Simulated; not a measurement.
# How the atoms sit in EuZn

EuZn in the cubic space group Pm3̄m, with a = 3.651 Å. The picture shows the structure after relaxing cell and atoms with PBEsol.

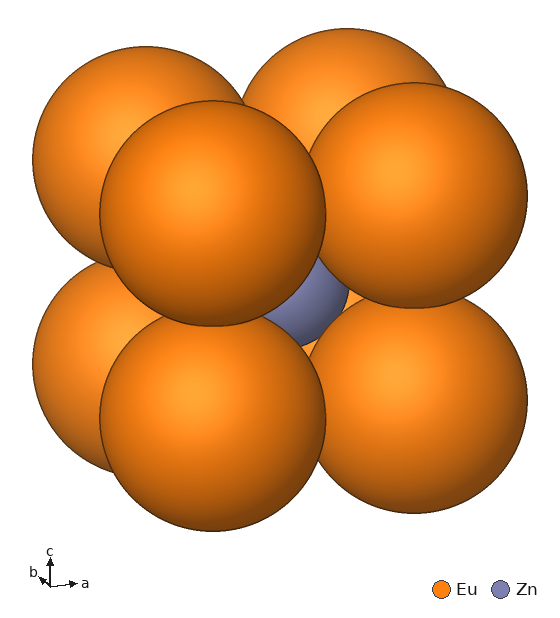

Balls are drawn so that nearest neighbours touch.

Around each Eu lie eight Zn and six Eu, eight at 3.16 Å and six at 3.65 Å. Around each Zn lie eight Eu, at the corners of a regular cube, 3.16 Å away.

With 1 formula unit in a cell of 48.7 Å³ the density is 7.41 g/cm³.

Cost of the run (cell relaxation, PBEsol, spin-polarised, EuZn, 2 atoms, k-mesh 12×12×12, cutoff 420 eV): 8.9 s of wall time on 8 threads of Intel Xeon Platinum 8488C (Sapphire Rapids), shared host.
